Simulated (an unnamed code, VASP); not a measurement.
# Cross-check of CaF2 (Fluorite) between VASP and the unnamed code

One calculation is typed for both programs; each brings its own data sets and cutoff. How far apart do they land?

Program: the unnamed code. Level of theory: plane waves, with VASP 6.6.1 beside it; relaxation of cell and atoms at r2SCAN and relaxation of cell and atoms at HSE06. Results are calculated unless marked as measured.

**1. Set-up**

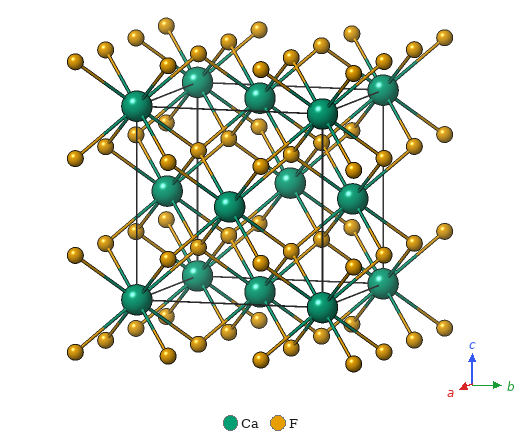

The starting structure, seen slightly off an axis (calcium teal, fluorine orange). This picture shows the conventional cell, with its axes. Some periodic images of atoms are drawn too.

**2. The unnamed code: relaxation of cell and atoms, r2SCAN**

The unnamed code runs on its default PAW (the set named soft_2) files.

The relaxed volume is the usual yardstick between codes: its relative difference is about their pressure difference at one cell divided by the bulk modulus.

File input.yaml:

```yaml
crystal:
  lattice:
    - [0.0, 2.731, 2.731]
    - [2.731, 0.0, 2.731]
    - [2.731, 2.731, 0.0]
  atoms:
    - { symbol: Ca, position: [0.0, 0.0, 0.0] }
    - { symbol: F, position: [0.75, 0.75, 0.75] }
    - { symbol: F, position: [0.25, 0.25, 0.25] }
hamiltonian:
  xc: r2scan
  pseudopotentials: { kind: paw }
kpoints:
  mp_grid: { grid: [8, 8, 8] }
scf:
  occupations: { method: gaussian, width: 0.03 }
relax:
  f_tol: 0.01
  max_steps: 60
  cell: { stress_tol: 0.05 }
output:
  forces: true
  stress: true
```

The run is started by

```sh
$ dft run input.yaml --threads 4 --pin off --max-ram 9216MiB --backend cpu --events-out ev --progress --plain --runs-dir out
```

Numbers of over 12 decimals in the logs are rounded to 6 here.

The log of the run:

```text
Engine: dft, x86_64-unknown-linux-gnu
Pseudopotentials: kind: paw
Pseudopotential: Ca, paw, valence charge 10, recommended cutoff 500 eV (meta_gga), Ca.paw
Pseudopotential: F, paw, valence charge 7, recommended cutoff 500 eV (meta_gga), F.paw
Functional definition: r2SCAN
  parameter k0 = 0.174
  parameter k1 = 0.065
  parameter a1 = 4.9479
  exchange = r2scan_x(k0 = k0, k1 = k1, a1 = a1)
  correlation = r2scan_c
Crystal: 3 atoms, lattice volume = 40.738 Å³
Basis set: ecut = 500 eV, 1037 PW (Γ), exchange–correlation on 120×120×120 points (64 copies of the dense FFT grid, shifted against one another)
Bands: 16, of which v1, the nominal top of the filled ones, is band 12 counted from 1 (11 counted from 0)
Symmetry: 48 space group operations
Space group: Fm-3m (ITA 225), of the structure as read, at distance tolerance 3.4e-5 Å
k-points: 29 of 512
Non-local potential: Ca, projectors of the file, l = 0: 3, l = 1: 2, l = 2: 2
Non-local potential: F, projectors of the file, l = 0: 2, l = 1: 2, l = 2: 1
PAW form: soft (Blöchl's): semilocal exchange-correlation on the pseudo side does not see the compensation charge
PAW frozen core: Ca, regenerated for the run's functional (the file was generated under x = pbe(κ = 0.804, μ = 0.219515), c = pbe(β = 0.066725))
PAW frozen core: F, regenerated for the run's functional (the file was generated under x = pbe(κ = 0.804, μ = 0.219515), c = pbe(β = 0.066725))
PAW one-centre angular grid: Ca, 302 points (default); XC on 160 Gauss nodes
PAW one-centre angular grid: F, 302 points (default); XC on 160 Gauss nodes
Initial density: superposition of atomic densities (neutral atoms: chi_scale 0, normalization atom), corrected by the library's trained network
Initial wavefunctions: pseudopotential atomic-orbital guess
Functional: x = r2scan, c = r2scan; τ floored in thin density (d = 2e-4 eV/Å³)
SCF iter   1: F=—  HF=-3448.048359 eV  |F-HF|=—  |Δ(HF+E_count)|=         —  Δρ=1.01e-2  dr2=4.00e-2  dr2_τ=6.92e-2  ethr=1.77e-3  ⟨swp⟩=6.9  Hψ=2875  notcnv=0
preconditioner: auto → none  [insulator: Δε(μ)=8.241 eV  Ē_g=19.778 eV  σ=0.030 eV  W_gap=1.00  n_scr=14 (ndim 8)  ℏωp=27.3 eV  f_vac=0.116  D(μ)=0.00/eV (n_scr^D=0)  ε∞_Penn≈2.9]
SCF iter   2: F=—  HF=-3448.119194 eV  |F-HF|=—  |Δ(HF+E_count)|=   7.08e-2  Δρ=6.26e-3  dr2=5.17e-3  dr2_τ=1.52e-3  ethr=1.67e-4  ⟨swp⟩=3.0  Hψ=1209  notcnv=0
SCF iter   3: F=—  HF=-3448.117977 eV  |F-HF|=—  |Δ(HF+E_count)|=   1.22e-3  Δρ=1.79e-3  dr2=5.02e-4  dr2_τ=1.07e-4  ethr=2.15e-5  ⟨swp⟩=2.0  Hψ=883  notcnv=0
SCF iter   4: F=—  HF=-3448.117926 eV  |F-HF|=—  |Δ(HF+E_count)|=   5.10e-5  Δρ=4.01e-4  dr2=1.75e-5  dr2_τ=7.26e-6  ethr=2.09e-6  ⟨swp⟩=2.0  Hψ=672  notcnv=0
SCF iter   5: F=—  HF=-3448.117930 eV  |F-HF|=—  |Δ(HF+E_count)|=   3.91e-6  Δρ=3.61e-5  dr2=1.43e-7  dr2_τ=4.74e-8  ethr=7.29e-8  ⟨swp⟩=2.0  Hψ=775  notcnv=0
SCF iter   6: F=-3448.117930 eV  HF=-3448.117930 eV  |F-HF|=5.78e-11  |Δ(HF+E_count)|=   1.40e-7  Δρ=2.16e-6  dr2=6.21e-10  dr2_τ=1.51e-10  ethr=4.17e-10  ⟨swp⟩=4.0  Hψ=1500  notcnv=0
SCF 1 converged in 6 iterations: F = -3448.117930 eV  dr2 = 6.21e-10
  greatest PAW one-centre occupation: 0.995 electrons in one spin orbital (limit 2), on the Ca atom at site 0 (counted from 0), in its partial waves of l = 0
relax step   1: F+E_penalty+E_count = -3448.11793038 eV  Δ(F+E_penalty+E_count) = +0.000e0 eV  max|allowed force component| = 6.168e-18 eV/Å  Δτ_max = 0.0000 Å  P = -1.093 GPa  Ω = 40.738 Å³  (6 SCF iters, dr2 threshold 1.00e-7 eV, accepted)
[...]
relax step   2: F+E_penalty+E_count = -3448.11996988 eV  Δ(F+E_penalty+E_count) = -2.040e-3 eV  max|allowed force component| = 1.311e-17 eV/Å  Δτ_max = 0.0000 Å  P = -0.163 GPa  Ω = 40.299 Å³  energy of the carried Pulay correction = +3.068e-4 eV  (5 SCF iters, dr2 threshold 3.00e-7 eV, accepted)
[...]
relax step   3: F+E_penalty+E_count = -3448.12006188 eV  Δ(F+E_penalty+E_count) = -9.200e-5 eV  max|allowed force component| = 4.626e-18 eV/Å  Δτ_max = 0.0000 Å  P = +0.003 GPa  Ω = 40.223 Å³  energy of the carried Pulay correction = +3.606e-4 eV  (4 SCF iters, dr2 threshold 6.67e-8 eV, accepted)
[...]
relax step   4: F+E_penalty+E_count = -3448.11967078 eV  Δ(F+E_penalty+E_count) = +3.911e-4 eV  max|allowed force component| = 1.041e-17 eV/Å  Δτ_max = 0.0000 Å  P = +0.014 GPa  Ω = 40.223 Å³  stress off target by 1.41e-2 GPa  SCF on the basis re-selected at this cell (its energy is not comparable with the rows above)  (5 SCF iters)
basis re-selected at this cell: Δ(F+E_penalty+E_count) = +3.911e-4 eV, ΔP = +0.011 GPa vs the last step (what re-selecting the basis moved, of the pressure what is left beyond the Pulay correction that the steps carried, after the strain that the cell walked since its last selection, with what the two solves' SCF thresholds leave and, on support functions, any second-order correction that the steps lacked; it is no m [...]
SCF converged after 5 iterations
Free energy (F): -3448.119671 eV
Harris-Foulkes:  -3448.119671 eV  (|F-HF|=5.46e-12)
Internal energy: -3448.119671 eV  (E = F + TS)
E sigma→0 (E₀):  -3448.119671 eV
Fermi energy:    6.884711 eV
--- Per-component energies (eV) ---
  E_band       = -206.273861
  E_kinetic    = 697.099352
  E_local      = -1780.105156  (includes V_loc(G=0)·N_el)
  E_nonlocal   = 208.410233
  E_hartree    = 634.558945
  E_xc         = -297.510826
  E_vxc        = -429.501089  (∫ρ·V_xc dr)
  E_paw        = -1269.964097  (= ΣΔE_a)
  E_vpaw       = -200.192750  (= ΣTr[D̂ρ^β])
  E_aug_tail   = 0.002145  (compensation charges beyond the density's cutoff)
  E_vtau       = 28.895497  (kinetic-family band-sum trace: ∫τ·v_τ [+ j·A + Jᵃ·Aᵃ] dr)
  E_ewald      = -1640.326819
  E_core_change = -0.283448  (= ΣΔE_core)
  E_smearing   = -0.000000  (= −TS)
  E_closure    = -0.000000  (closes the sum)
  Σ components = -3448.119671   (vs F -3448.119671, Δ=0.00e0)
--- Forces (eV/Å), atoms counted from 1 ---
  atom   1  Ca    -0.00000000     0.00000000    -0.00000000
  atom   2  F     -0.00000000    -0.00000000     0.00000000
  atom   3  F      0.00000000     0.00000000    -0.00000000
  max |Σ_I F_I| component: 6.94e-18 eV/Å
--- Stress (GPa, compression-positive) ---
        0.014060      -0.000000      -0.000000
       -0.000000       0.014060      -0.000000
       -0.000000       0.000000       0.014060
  P = ⅓ Tr σ = 0.0141 GPa (0.141 kbar)
--- Relaxed structure (3 steps of the walk, 3 accepted, 1 SCFs on fresh bases) ---
  F+E_penalty+E_count = -3448.11967078 eV   max|allowed force component| = 1.041e-17 eV/Å   (the final SCF, on the basis selected at the relaxed cell)
  cell:  # Å, volume = 40.2229 Å³
    - [0, 2.719451, 2.719451]
    - [2.719451, 0, 2.719451]
    - [2.719451, 2.719451, 0]
  atoms:
    - { symbol: Ca, position: [0, 0, 0] }
    - { symbol: F, position: [0.750000, 0.750000, 0.750000] }
    - { symbol: F, position: [0.250000, 0.250000, 0.250000] }
```

Run time: 3.1 s. Hardware: 4 threads of Intel Xeon Platinum 8488C (Sapphire Rapids), shared host; peak memory 0.47 GiB; 9.5 s of CPU time.

**3. VASP: relaxation of cell and atoms, r2SCAN**

The same cell, functional, mesh and smearing now go to VASP, with its own data sets and cutoff.

Lines of VASP's logs that name or quote its potential files are left out.

File INCAR:

```
SYSTEM = CaF2
PREC = Accurate
ENCUT = 520
EDIFF = 1E-06
NELM = 100
ISMEAR = 0
SIGMA = 0.03
LREAL = .FALSE.
ALGO = Normal
METAGGA = R2SCAN
LASPH = .TRUE.
NBANDS = 18
LORBIT = 11
LWAVE = .FALSE.
LCHARG = .FALSE.
KPAR = 2
IBRION = 2
NSW = 50
ISIF = 3
EDIFFG = -0.01
```

File POSCAR:

```
CaF2
1.0
    0.0000000000      2.7310000000      2.7310000000
    2.7310000000      0.0000000000      2.7310000000
    2.7310000000      2.7310000000      0.0000000000
Ca F
1 2
Direct
    0.0000000000      0.0000000000      0.0000000000
    0.7500000000      0.7500000000      0.7500000000
    0.2500000000      0.2500000000      0.2500000000
```

File KPOINTS:

```
Automatic mesh
0
Gamma
8 8 8
0 0 0
```

The projector-augmented-wave data sets are Ca_sv and F (PBE family, release 64).

The run is started by

```sh
$ mpirun -np 2 vasp_std
```

The log of the run:

```text
[banner, memory and clock lines left out]
running    2 mpi-ranks, on    1 nodes
 distrk:  each k-point on    1 cores,    2 groups
 distr:  one band on    1 cores,    1 groups

 POSCAR found type information on POSCAR CaF
 POSCAR found :  2 types and       3 ions
|                                                                             |
|               ----> ADVICE to this user running VASP <----                  |
|                                                                             |
|     You enforced a specific xc type in the INCAR file but a different       |
|     [... a line on the potential file left out ...]
|     I HOPE YOU KNOW WHAT YOU ARE DOING!                                     |
|                                                                             |

 LDA part: xc-table for (None), standard interpolation
 POSCAR, INCAR and KPOINTS ok, starting setup
 FFT: planning ... GRIDC
 FFT: planning ... GRID_SOFT
 FFT: planning ... GRID
 WAVECAR not read
 entering main loop
       N       E                     dE             d eps       ncg     rms          rms(c)
DAV:   1     0.212180689325E+03    0.21218E+03   -0.13999E+04  1044   0.138E+03
DAV:   2    -0.216515113304E+02   -0.23383E+03   -0.22793E+03  1246   0.372E+02
DAV:   3    -0.333458225701E+02   -0.11694E+02   -0.11637E+02  1196   0.889E+01
DAV:   4    -0.337597725016E+02   -0.41395E+00   -0.41353E+00  1714   0.132E+01
DAV:   5    -0.337639143377E+02   -0.41418E-02   -0.41415E-02  1256   0.131E+00    0.703E+00
DAV:   6    -0.259190703078E+02    0.78448E+01   -0.27591E+00  1392   0.157E+01    0.302E+00
DAV:   7    -0.259475884016E+02   -0.28518E-01   -0.10695E+00  1178   0.748E+00    0.204E+00
DAV:   8    -0.259861471616E+02   -0.38559E-01   -0.56995E-01  1078   0.616E+00    0.136E+00
DAV:   9    -0.259494488864E+02    0.36698E-01   -0.20915E-01  1102   0.348E+00    0.996E-02
DAV:  10    -0.259497428520E+02   -0.29397E-03   -0.54267E-03  1468   0.744E-01    0.130E-01
DAV:  11    -0.259496648047E+02    0.78047E-04   -0.24878E-03  1080   0.384E-01    0.452E-02
DAV:  12    -0.259496230863E+02    0.41718E-04   -0.20386E-04  1226   0.116E-01    0.460E-03
DAV:  13    -0.259496230029E+02    0.83395E-07   -0.11481E-05  1296   0.277E-02    0.461E-03
DAV:  14    -0.259496223270E+02    0.67589E-06   -0.13989E-06   656   0.910E-03
   1 F= -.25949622E+02 E0= -.25949622E+02  d E =-.259496E+02
 curvature:   0.00 expect dE= 0.000E+00 dE for cont linesearch  0.000E+00
 trial: gam= 0.00000 g(F)=  0.151E-48 g(S)=  0.915E-03 ort = 0.000E+00 (trialstep = 0.100E+01)
 search vector abs. value=  0.915E-03
 bond charge predicted
       N       E                     dE             d eps       ncg     rms          rms(c)
DAV:   1    -0.259596476173E+02   -0.10025E-01   -0.22311E-01  1132   0.459E+00    0.737E-01
DAV:   2    -0.259509507275E+02    0.86969E-02   -0.34218E-02  1104   0.147E+00    0.195E-01
DAV:   3    -0.259501172835E+02    0.83344E-03   -0.13602E-03  1396   0.413E-01    0.775E-02
DAV:   4    -0.259499768070E+02    0.14048E-03   -0.71992E-04  1658   0.225E-01    0.218E-02
DAV:   5    -0.259499782468E+02   -0.14398E-05   -0.96019E-06  1174   0.307E-02    0.207E-02
DAV:   6    -0.259500063048E+02   -0.28058E-04   -0.22062E-05  1678   0.429E-02    0.470E-03
DAV:   7    -0.259500084134E+02   -0.21086E-05   -0.14504E-06  1094   0.112E-02    0.280E-03
DAV:   8    -0.259500095617E+02   -0.11483E-05   -0.48862E-07   728   0.436E-03    0.171E-03
DAV:   9    -0.259500099893E+02   -0.42753E-06   -0.28768E-07   528   0.383E-03
   2 F= -.25950010E+02 E0= -.25950010E+02  d E =-.387662E-03
 trial-energy change:   -0.000388  1 .order   -0.000393   -0.000915    0.000129
 step:   0.8734(harm=  0.8767)  dis= 0.00000  next Energy=   -25.950018 (dE=-0.396E-03)
 reached required accuracy - stopping structural energy minimisation
```

OUTCAR, selected parts (step 3):

```text
ion  position               nearest neighbor table
   1  0.000  0.000  0.000-   2 2.37   2 2.37   2 2.37   2 2.37   3 2.37   3 2.37   3 2.37   3 2.37

  LATTYP: Found a face centered cubic cell.
 ALAT       =     5.4620000000

 Subroutine GETGRP returns: Found 48 space group operations
 (whereof 48 operations were pure point group operations)

The static configuration has the point symmetry O_h .

 Found     29 irreducible k-points:

   k-points           NKPTS =     29   k-points in BZ     NKDIM =     29   number of bands    NBANDS=     18

   dimension x,y,z NGX =    30 NGY =   30 NGZ =   30
   dimension x,y,z NGXF=    60 NGYF=   60 NGZF=   60

   ENCUT  =  520.0 eV  38.22 Ry    6.18 a.u.   7.18  7.18  7.18*2*pi/ulx,y,z

   NELECT =      24.0000    total number of electrons

 k-points in reciprocal lattice and weights: Automatic mesh
   0.00000000  0.00000000  0.00000000       0.002
   0.12500000  0.00000000  0.00000000       0.016
   0.25000000  0.00000000  0.00000000       0.016
   0.37500000  0.00000000  0.00000000       0.016
   0.50000000  0.00000000  0.00000000       0.008
   0.12500000  0.12500000  0.00000000       0.012
   0.25000000  0.12500000  0.00000000       0.047
   0.37500000  0.12500000  0.00000000       0.047
   0.50000000  0.12500000  0.00000000       0.047
[...]
-0.37500000  0.50000000  0.12500000       0.023
  -0.25000000  0.50000000  0.25000000       0.012

 average (electrostatic) potential at core
       1 -49.6984       2 -81.2458       3 -81.2458

 E-fermi :  -1.3438

 k-point     1 :       0.0000    0.0000    0.0000
  band No.  band energies     occupation
    ...
      8      -3.6245      2.00000
      9      -3.6245      2.00000
     10      -1.7640      2.00000
     11      -1.7640      2.00000
     12      -1.7640      2.00000
     13       6.4806      0.00000
     14       8.5240      0.00000
     15       8.5240      0.00000
     16      10.7045      0.00000
     17      10.7046      0.00000
    ...

 k-point     2 :       0.1250    0.0000    0.0000
  band No.  band energies     occupation
    ...
      8      -3.5538      2.00000
      9      -3.4967      2.00000
     10      -1.9396      2.00000
     11      -1.8347      2.00000
     12      -1.8347      2.00000
     13       6.8761      0.00000
     14       8.5530      0.00000
     15       8.5530      0.00000
     16      10.5511      0.00000
     17      10.6629      0.00000
    ...

 k-point     3 :       0.2500    0.0000    0.0000
  band No.  band energies     occupation
    ...
      8      -3.3678      2.00000
      9      -3.1943      2.00000
     10      -2.3116      2.00000
     11      -2.0158      2.00000
     12      -2.0158      2.00000
     13       7.7761      0.00000
     14       8.6228      0.00000
     15       8.6228      0.00000
     16      10.2963      0.00000
     17      10.5630      0.00000
    ...

  Total        0.0193584      0.0193584      0.0193584     -0.0000000      0.0000000      0.0000000
  in kB        0.7664324      0.7664324      0.7664324     -0.0000000      0.0000000      0.0000000
  external PRESSURE =       0.7664324 kB  Pullay stress =       0.0000000 kB

  energy-cutoff  :      520.00
  volume of cell :       40.47
      direct lattice vectors                 reciprocal lattice vectors
    -0.000000000  2.724953358  2.724953358    -0.183489379  0.183489379  0.183489379
     2.724953358  0.000000000  2.724953358     0.183489379 -0.183489379  0.183489379
     2.724953358  2.724953358 -0.000000000     0.183489379  0.183489379 -0.183489379

 POSITION                                       TOTAL-FORCE (eV/Angst)
 -----------------------------------------------------------------------------------
      2.72495      0.00000      2.72495        -0.000000     -0.000000     -0.000000
      4.08743      4.08743      4.08743        -0.000000      0.000000      0.000000
      1.36248      1.36248      1.36248         0.000000     -0.000000     -0.000000
 -----------------------------------------------------------------------------------
    total drift:                                0.000000     -0.000000      0.000000

  FREE ENERGIE OF THE ION-ELECTRON SYSTEM (eV)
  ---------------------------------------------------
  free  energy   TOTEN  =       -25.9500099893 eV

  energy  without entropy=      -25.9500099893  energy(sigma->0) =      -25.95000999

 reached required accuracy - stopping structural energy minimisation

 total charge
# of ion       s       p       d       tot
------------------------------------------
    1        2.018   5.871   0.199   8.088
    2        1.737   4.418   0.000   6.155
    3        1.737   4.418   0.000   6.155
--------------------------------------------------
tot          5.492  14.708   0.199  20.398

[... 3 further parts left out ...]
```

**4. Differences**

Known differences besides the PAW data sets themselves: VASP keeps PBE cores, the unnamed code makes them for the functional; both relaxations stop at a tolerance, which leaves soft axes loose, and VASP keeps its plane-wave basis; the cutoff is 500 eV in the unnamed code and 520 eV in VASP; the unnamed code adds a Pulay correction to the stress that steers its cell, VASP none. Total energies have different zeros and are not compared.

Both answers:

| quantity | unnamed code | VASP | difference |
| --- | --- | --- | --- |
| volume (Å³) | 40.22 | 40.47 | -0.60 % |
| edge a after relaxation, in the typed setting (Å) | 3.846 | 3.854 | -0.20 % |

The walks stopped with 0.01 GPa left in the unnamed code and 0.08 GPa in VASP; each walk ends within a tolerance, so the volume difference is uncertain by about these residues over the bulk modulus, most in soft cells.

[end of part 1 of 2]

[Lines on the potential files, build, host, timing and source positions are cut from VASP's logs without a mark.]

[Logs are printed without paths, hosts, clocks, repeated set-up lines and the standing remarks that a program may print on its own settings, such as how far it seeks lower states.]

[Hosts, paths, dates, database ids (printed as entryN), source tags and the programs' standing remarks are cut or masked in the printed files.]
